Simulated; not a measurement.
## Energy of LiNbO2 along a shift of atoms along one path

System: LiNbO2 (P2₁/m, 8 atoms in the cell).
Method: DFT PBE, scalar-relativistic, plane waves, PAW, PAW set soft_1, no spin polarisation.

The 7 runs differ only in the geometry, by a shift of atoms along one path in a fixed cell. The shift s is measured from run 4: Nb4 moves along the Cartesian direction (0.00, −1.00, 0.00), and Nb3, O5, O6, O7 and O8 with it in fixed proportion. The structure derives from an entry of the Crystallography Open Database.

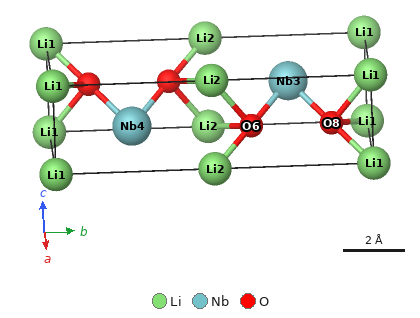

Figure 1. The structure of run 4 (ball-and-stick view of the cell of the calculation, set on other vectors, seen at an oblique angle; atoms are numbered from 1 in the order of the input). An atom can appear more than once, as a periodic image.

### Input of run 4
```yaml
crystal:
  lattice:
    - [2.9202095567, 0.0, 0.0]
    - [-1.4601047784, 2.5289756605, 0.0]
    - [0.0, 0.0, 10.5300815277]
  atoms:
    - { symbol: Li, position: [0.0, 0.0, 0.0] }
    - { symbol: Li, position: [0.0, 0.0, 0.5] }
    - { symbol: Nb, position: [0.2876859243, 0.6666666667, 0.75] }
    - { symbol: Nb, position: [0.7123140757, 0.3333333333, 0.25] }
    - { symbol: O, position: [0.3759795366, 0.6666666667, 0.1237808033] }
    - { symbol: O, position: [0.6240204634, 0.3333333333, 0.6237808033] }
    - { symbol: O, position: [0.3759795366, 0.6666666667, 0.3762191967] }
    - { symbol: O, position: [0.6240204634, 0.3333333333, 0.8762191967] }
basis:
  ecutwfc: 520.0
kpoints:
  mp_grid: { grid: [12, 12, 4] }
hamiltonian:
  xc: pbe
  pseudopotentials: { kind: paw, paw: { folder: soft_1 } }
scf:
  occupations: { method: gaussian, width: 0.05 }
output:
  forces: true
  stress: true
  eigenvalues: true
```

Command:
```bash
dft run input.yaml --threads 2 --pin off --max-ram 4096MiB --backend cpu --events-out ev --progress --plain --runs-dir out
```

Run 5 differs from it as follows:
```diff
-    - { symbol: Nb, position: [0.2876859243, 0.6666666667, 0.75] }
-    - { symbol: Nb, position: [0.7123140757, 0.3333333333, 0.25] }
-    - { symbol: O, position: [0.3759795366, 0.6666666667, 0.1237808033] }
-    - { symbol: O, position: [0.6240204634, 0.3333333333, 0.6237808033] }
-    - { symbol: O, position: [0.3759795366, 0.6666666667, 0.3762191967] }
-    - { symbol: O, position: [0.6240204634, 0.3333333333, 0.8762191967] }
+    - { symbol: Nb, position: [0.3140404682, 0.7193757544, 0.75] }
+    - { symbol: Nb, position: [0.6859595318, 0.2806242456, 0.25] }
+    - { symbol: O, position: [0.3513577397, 0.6174230728, 0.1237808033] }
+    - { symbol: O, position: [0.6486422603, 0.3825769272, 0.6237808033] }
+    - { symbol: O, position: [0.3513577397, 0.6174230728, 0.3762191967] }
+    - { symbol: O, position: [0.6486422603, 0.3825769272, 0.8762191967] }
```

### Results, with one run withheld

| run | shift s of Nb4 (Å) | free energy per atom, from the lowest run given (meV) | pressure (GPa) | gap on the mesh (eV) | force along the path (eV/Å) |
| --- | --- | --- | --- | --- | --- |
| 1 | −0.4000 | 35.08 | 2.25 | 1.46 | 1.267 |
| 2 | −0.2667 | 16.44 | 1.27 | 1.55 | 0.944 |
| 3 | −0.1333 | 4.28 | 0.56 | 1.60 | 0.501 |
| 4 | 0.0000 | 0.00 | 0.27 | 1.61 | 0.010 |
| 5 | 0.1333 | ? | ? | ? | ? |
| 6 | 0.2667 | 16.79 | 1.34 | 1.55 | −1.046 |
| 7 | 0.4000 | 39.61 | 2.89 | 1.50 | −1.726 |

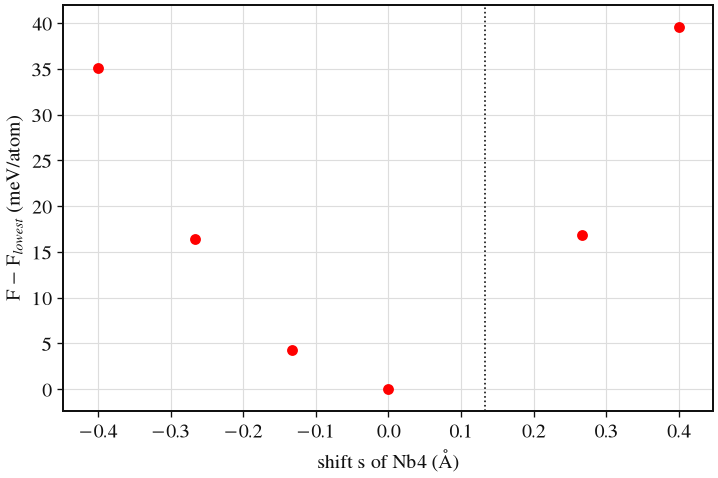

Figure 2. Free energy per atom of the runs given; the dotted line marks run 5.

Estimate the energy of run 5 from the others.

A cubic polynomial in the coordinate, fitted to the 6 runs given, misses them by at most 0.10 meV per atom. With x = s + 0.0222, it reads F = 0.13202 − 13.354 x + 230.17 x² + 54.32 x³ (meV per atom). At run 5 it gives 3.83 meV per atom, and the run itself gives 4.03. The slope of the fit gives a force −dF/ds of −0.497 eV/Å along the path (summed over the atoms that move), and the printed forces give −0.497 eV/Å. The fit has its minimum at s = 0.0065 Å. The gap on the mesh lies between 1.46 eV (run 1) and 1.61 eV (run 4); run 5 has 1.60 eV. These are gaps of this functional on this mesh, which can miss the band edges; they aren't the measured gap.

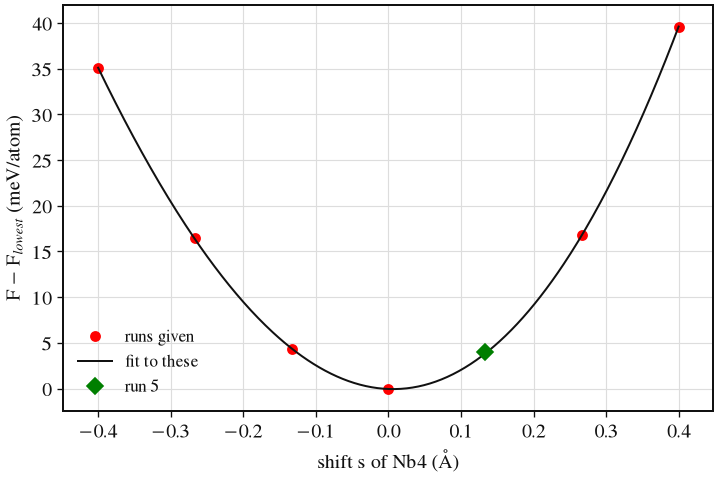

Figure 3. The fit and the withheld run.

### Output, shortened to warnings, some set-up lines, iterations and results (run 5)
```
Basis set: ecut = 520 eV, 2163 PW (Γ), exchange–correlation on 48×48×160 points (8 copies of the dense FFT grid, shifted against one another)
Symmetry: 4 space group operations
k-points: 222 of 576
Initial density: superposition of atomic densities (chi_scale 0.1, normalization cell, long waves kept (reshape's long-wave potential 0.14 eV rms))
[...]
SCF iter   1: F=—  HF=-11792.910894 eV  |F-HF|=—  |Δ(HF+E_count)|=         —  Δρ=5.39e-2  dr2=1.72e0  ethr=3.10e-3  ⟨swp⟩=6.7  Hψ=35957  notcnv=0
SCF iter   2: F=—  HF=-11792.925260 eV  |F-HF|=—  |Δ(HF+E_count)|=   1.44e-2  Δρ=3.03e-2  dr2=6.06e-1  ethr=3.07e-3  ⟨swp⟩=2.0  Hψ=10913  notcnv=0  defer=562
SCF iter   3: F=—  HF=-11792.953827 eV  |F-HF|=—  |Δ(HF+E_count)|=   2.86e-2  Δρ=4.45e-3  dr2=1.23e-2  ethr=1.08e-3  ⟨swp⟩=2.0  Hψ=11338  notcnv=0  defer=591
SCF iter   4: F=—  HF=-11792.958308 eV  |F-HF|=—  |Δ(HF+E_count)|=   4.48e-3  Δρ=1.31e-3  dr2=1.62e-3  ethr=2.20e-5  ⟨swp⟩=2.8  Hψ=15088  notcnv=0  defer=585
SCF iter   5: F=—  HF=-11792.959053 eV  |F-HF|=—  |Δ(HF+E_count)|=   7.46e-4  Δρ=3.31e-4  dr2=1.21e-4  ethr=2.90e-6  ⟨swp⟩=2.0  Hψ=10112  notcnv=0  defer=585
SCF iter   6: F=—  HF=-11792.959090 eV  |F-HF|=—  |Δ(HF+E_count)|=   3.63e-5  Δρ=6.67e-5  dr2=3.76e-6  ethr=2.15e-7  ⟨swp⟩=2.0  Hψ=10117  notcnv=0  defer=585
SCF iter   7: F=—  HF=-11792.959060 eV  |F-HF|=—  |Δ(HF+E_count)|=   3.00e-5  Δρ=1.28e-5  dr2=1.13e-7  ethr=6.72e-9  ⟨swp⟩=2.0  Hψ=11656  notcnv=0  defer=585
SCF iter   8: F=-11792.959060 eV  HF=-11792.959060 eV  |F-HF|=3.33e-9  |Δ(HF+E_count)|=   1.08e-7  Δρ=3.07e-6  dr2=6.61e-9  ethr=1.79e-10  ⟨swp⟩=8.8  Hψ=30227  notcnv=0
SCF 1 converged in 8 iterations: F = -11792.959060 eV  dr2 = 6.61e-9
SCF converged after 8 iterations
Free energy (F): -11792.959060 eV
Harris-Foulkes:  -11792.959060 eV  (|F-HF|=3.33e-9)
Internal energy: -11792.959060 eV  (E = F + TS)
E sigma→0 (E₀):  -11792.959060 eV
Fermi energy:    14.005542 eV
--- Per-component energies (eV) ---
  E_band       = -343.990160
  E_kinetic    = 1459.798424
  E_local      = -3208.414848  (includes V_loc(G=0)·N_el)
  E_nonlocal   = 355.945552
  E_hartree    = 1142.747281
  E_xc         = -640.057995
  E_vxc        = -795.733852  (∫ρ·V_xc dr)
  E_paw        = -6861.694421  (= ΣΔE_a)
  E_vpaw       = -441.081215  (= ΣTr[D̂ρ^β])
  E_aug_tail   = 0.001022  (compensation charges beyond the density's cutoff)
  E_ewald      = -4041.284074
  E_smearing   = -0.000000  (= −TS)
  E_closure    = -0.000000  (closes the sum)
  Σ components = -11792.959060   (vs F -11792.959060, Δ=0.00e0)
--- Forces (eV/Å), atoms counted from 1 ---
  atom   1  Li    -0.00000000     0.00000000     0.00000000
  atom   2  Li    -0.00000000     0.00000000     0.00000000
  atom   3  Nb     0.20011404    -0.18938093     0.00000000
  atom   4  Nb    -0.20011404     0.18938093     0.00000000
  atom   5  O     -0.01992700     0.03152976     0.07226437
  atom   6  O      0.01992700    -0.03152976     0.07226437
  atom   7  O     -0.01992700     0.03152976    -0.07226437
  atom   8  O      0.01992700    -0.03152976    -0.07226437
  max |Σ_I F_I| component: 2.78e-17 eV/Å
--- Stress (GPa, compression-positive) ---
        1.013057      -0.875317       0.000000
       -0.875326      -0.506533       0.000000
        0.000000       0.000000       0.980866
  P = ⅓ Tr σ = 0.4958 GPa (4.958 kbar)
```

Cost: 7 timed runs behind this (PBE single point; inputs of 8 atoms) needed 40 to 42 s of wall time each (median 41 s), on 2 threads of Arm Neoverse N1. The hosts were shared, and the program was a development build.
